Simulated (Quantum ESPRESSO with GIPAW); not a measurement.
## CH4N2O: NMR parameters from first principles

Wanted: NMR shieldings for each site of CH4N2O.

Calculated with Quantum ESPRESSO with GIPAW 8.0dev (patched build); DFT, PBEsol, plane-wave PAW (pslibrary 1.0.0 recipes), scalar-relativistic, GIPAW; a patched development version of the program.

## (1) Set-up

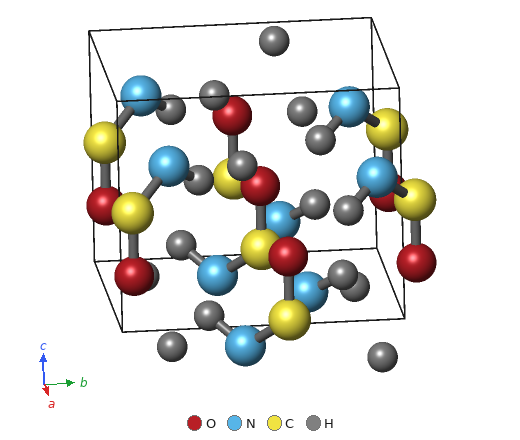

The starting structure, seen slightly off an axis (oxygen red, nitrogen blue, carbon yellow, hydrogen grey). 2×1×1 cells are drawn. Bonds to atoms that aren't drawn are left out. Some periodic images of atoms are drawn too.

As a file:

```cif
data_structure
_symmetry_space_group_name_H-M 'P 1'
_symmetry_Int_Tables_number 1
_cell_length_a 5.5780
_cell_length_b 5.5780
_cell_length_c 4.6860
_cell_angle_alpha 90.000
_cell_angle_beta 90.000
_cell_angle_gamma 90.000
_cell_volume 145.80
loop_
_atom_site_label
_atom_site_type_symbol
_atom_site_fract_x
_atom_site_fract_y
_atom_site_fract_z
_atom_site_occupancy
O1 O 0.50000 0.00000 0.39598 1
O2 O 0.00000 0.50000 0.60402 1
N3 N 0.35456 0.14544 0.81886 1
N4 N 0.85456 0.35456 0.18114 1
N5 N 0.64544 0.85456 0.81886 1
N6 N 0.14544 0.64544 0.18114 1
C7 C 0.50000 0.00000 0.66835 1
C8 C 0.00000 0.50000 0.33165 1
H9 H 0.35857 0.14143 0.03777 1
H10 H 0.85857 0.35857 0.96223 1
H11 H 0.64143 0.85857 0.03777 1
H12 H 0.14143 0.64143 0.96223 1
H13 H 0.23934 0.26066 0.71667 1
H14 H 0.73934 0.23934 0.28333 1
H15 H 0.76066 0.73934 0.71667 1
H16 H 0.26066 0.76066 0.28333 1
```

The cell is an entry of the Crystallography Open Database.

This structure had its atoms relaxed beforehand (DFT, PBEsol, plane-wave PAW (pslibrary 1.0.0 recipes), Quantum ESPRESSO with GIPAW), starting from the database entry, since shieldings follow bond lengths closely.

## (2) The SCF step

The shielding is a linear response of the occupied states, which this run provides. It is converged far beyond what an energy needs, since the response uses the wavefunctions themselves. No empty states are asked for: the response is solved without them. The mesh has a spacing of 0.45 Å⁻¹ at most. The PAW files were made with ld1.x from the pslibrary 1.0.0 recipes, with GIPAW reconstruction switched on.

scf.in

```
&control
  calculation = 'scf'
  prefix = 'x'
  outdir = './tmp/'
  pseudo_dir = './'
/
&system
  ibrav = 0
  nat = 16
  ntyp = 4
  ecutwfc = 55
  ecutrho = 340
  nbnd = 24
/
&electrons
  conv_thr = 1.0d-10
  mixing_beta = 0.7
  electron_maxstep = 100
/
ATOMIC_SPECIES
  O 15.999 O.pbesol-n-kjpaw_psl.1.0.0-gipaw.UPF
  N 14.007 N.pbesol-n-kjpaw_psl.1.0.0-gipaw.UPF
  C 12.011 C.pbesol-n-kjpaw_psl.1.0.0-gipaw.UPF
  H 1.008 H.pbesol-kjpaw_psl.1.0.0-gipaw.UPF
CELL_PARAMETERS angstrom
  5.57800000 0.00000000 0.00000000
  0.00000000 5.57800000 0.00000000
  0.00000000 0.00000000 4.68600000
ATOMIC_POSITIONS crystal
  O 0.50000000 0.00000000 0.39598093
  O 0.00000000 0.50000000 0.60401907
  N 0.35456456 0.14543544 0.81886331
  N 0.85456456 0.35456456 0.18113669
  N 0.64543544 0.85456456 0.81886331
  N 0.14543544 0.64543544 0.18113669
  C 0.50000000 0.00000000 0.66834962
  C 0.00000000 0.50000000 0.33165038
  H 0.35857497 0.14142503 0.03776917
  H 0.85857497 0.35857497 0.96223083
  H 0.64142503 0.85857497 0.03776917
  H 0.14142503 0.64142503 0.96223083
  H 0.23933837 0.26066163 0.71667086
  H 0.73933837 0.23933837 0.28332914
  H 0.76066163 0.73933837 0.71667086
  H 0.26066163 0.76066163 0.28332914
K_POINTS automatic
  3 3 3 1 1 1
```

The run is started by

```console
mpirun -np 4 pw.x -nk 4 -in scf.in > scf.out
```

Output:

```text
[...]
as large as its charge; the limit is 4.5
     Functions over the limit replaced by smooth ones with the moment of the charge, as mend_augmentation asks: 2
     This moves results (see INPUT_PW). Waves and levels in the save fit builds from 8.0dev_s219 on
     using ibrav=0 with symmetry is DISCOURAGED, use correct ibrav instead

     bravais-lattice index     =            0
     lattice parameter (alat)  =      10.5409  a.u.
     unit-cell volume          =     983.9112 (a.u.)^3
     number of atoms/cell      =           16
     number of atomic types    =            4
     number of electrons       =        48.00
     number of Kohn-Sham states=           24
     kinetic-energy cutoff     =      55.0000  Ry
     charge density cutoff     =     340.0000  Ry
     scf convergence threshold =      1.0E-10
     mixing beta               =       0.7000
     number of iterations used =            8  plain     mixing
     Exchange-correlation= SLA-PW-PSX-PSC
                           (   1   4  10   8   0   0   0)
[...]
O                 6.00    15.99900     O ( 1.00)
     N                 5.00    14.00700     N ( 1.00)
     C                 4.00    12.01100     C ( 1.00)
     H                 1.00     1.00800     H ( 1.00)

      8 Sym. Ops. (no inversion) found ( 4 have fractional translation)
[...]
number of k points=     6
[...]
Dense  grid:   104119 G-vectors     FFT dimensions: (  64,  64,  54)

     Smooth grid:    54245 G-vectors     FFT dimensions: (  50,  50,  45)

     Check: negative core charge=   -0.000007

     Initial potential from superposition of free atoms

     starting charge      47.9998, renormalised to      48.0000
     Starting wfcs are   40 randomized atomic wfcs

     Self-consistent Calculation

     iteration #  1     ecut=    55.00 Ry     beta= 0.70
     Davidson diagonalization with overlap
     ethr =  1.00E-02,  avg # of iterations =  2.0

     total energy              =    -238.47577161 Ry
     estimated scf accuracy    <       1.99637156 Ry

     iteration #  2     ecut=    55.00 Ry     beta= 0.70
     Davidson diagonalization with overlap
     ethr =  4.16E-03,  avg # of iterations =  3.7

     total energy              =    -239.18144845 Ry
     estimated scf accuracy    <       0.60992691 Ry

     iteration #  3     ecut=    55.00 Ry     beta= 0.70
     Davidson diagonalization with overlap
     ethr =  1.27E-03,  avg # of iterations =  4.3

     total energy              =    -239.32661356 Ry
     estimated scf accuracy    <       0.14142272 Ry

[...]
total energy              =    -239.35531727 Ry
[...]
iteration # 24     ecut=    55.00 Ry     beta= 0.70
     Davidson diagonalization with overlap
     ethr =  2.42E-12,  avg # of iterations =  3.2

     total energy              =    -239.35531727 Ry
     estimated scf accuracy    <          2.2E-10 Ry

     iteration # 25     ecut=    55.00 Ry     beta= 0.70
     Davidson diagonalization with overlap
     ethr =  4.50E-13,  avg # of iterations =  5.3

     End of self-consistent calculation
     [one-electron energies left out]

!    total energy              =    -239.35531727 Ry
     total all-electron energy =      -897.895004 Ry
     estimated scf accuracy    <          7.0E-11 Ry

     The total energy is the sum of the following terms:
     one-electron contribution =    -126.90388681 Ry
     hartree contribution      =      81.69887292 Ry
     xc contribution           =     -52.31373688 Ry
     ewald contribution        =     -81.23076669 Ry
     one-center paw contrib.   =     -60.60579982 Ry

     convergence has been achieved in  25 iterations
[...]
JOB DONE.
```

Run time: 28 s. Hardware: 4 MPI ranks of Arm Neoverse V1, shared host; peak memory 0.54 GiB.

It converged in 25 cycles to an estimated accuracy of 7e-11 Ry, on 6 irreducible k-points.

[end of part 1 of 2]

[Banner, clock, file and message-heading lines were taken out of the pw.x and gipaw.x logs.]

[Logs are printed without paths, hosts, clocks, repeated set-up lines and the standing remarks that a program may print on its own settings, such as how far it seeks lower states.]

[Hosts, paths, dates, database ids (printed as entryN), source tags and the programs' standing remarks are cut or masked in the printed files.]

[Where no reference line passes its bar on scatter, no shift is given, so a measured shift of this compound may stand uncompared.]
